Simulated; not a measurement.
# Ti on the Te site in In₆TeO₁₂: how the atoms around it move

Ti on the Te site in In₆TeO₁₂, a crystal with space group R3̄: charge state −3, in a supercell of 57 atoms whose total spin moment was set to 1 μB. The atoms were relaxed with PBEsol.

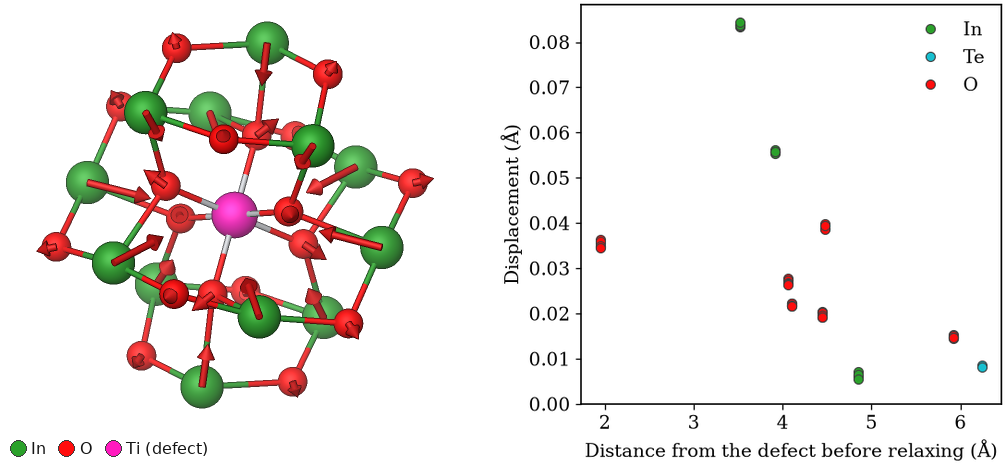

Left: the surroundings of the defect before relaxing, with arrows 18 times as long as the displacements. Right: how far each other atom moves.

The nearest neighbours of the Ti atom are six O. Their distance from it grows from 1.95 to 1.98 Å on average. The largest displacement of another atom is 0.08 Å; beyond 4.5 Å, half the shortest distance between a defect and its periodic image, no atom moves by more than 0.02 Å.

Run time: 57 s on 4 threads of Arm Neoverse V2, shared host (relaxation of atoms, PBEsol, spin-polarised, TiIn18Te2O36, 57 atoms, charge -3, k-mesh 1×1×1, cutoff 420 eV).
